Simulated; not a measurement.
# How the atoms of AlP vibrate

AlP (space group P6₃mc, No. 186). Drawn are three of the zone-centre modes. The arrows give direction and relative size of each atom's displacement. Modes computed with LDA by linear response (a plane-wave cutoff of 490 eV and 9 × 9 × 4 k-points).

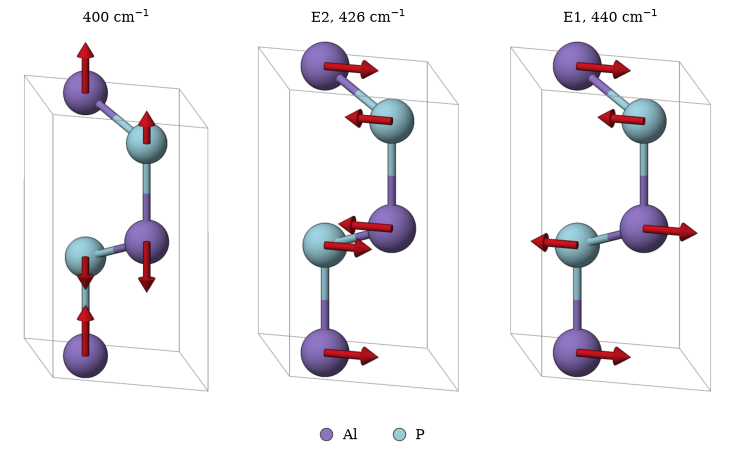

- The mode at 400 cm⁻¹: Al has 68 % of the kinetic energy.
- The E2 mode at 426 cm⁻¹ is twofold, so the motion can also point elsewhere; in it Al has 53 % of the kinetic energy. It is seen in Raman scattering.
- The E1 mode at 440 cm⁻¹ is twofold, so the motion can also point elsewhere; in it Al has 53 % of the kinetic energy. It is active in infrared absorption and Raman scattering.
- The electric field that a polar vibration sets up near the zone centre splits off a longitudinal mode at a higher frequency, which isn't drawn here.

AlP normally takes another structure (F4̄3m).

Measured cost: 1.9 min on 4 threads of Arm Neoverse V2, shared host (DFPT phonons and Raman tensors, LDA, AlP, 4 atoms, k-mesh 9×9×4, cutoff 489.8 eV).
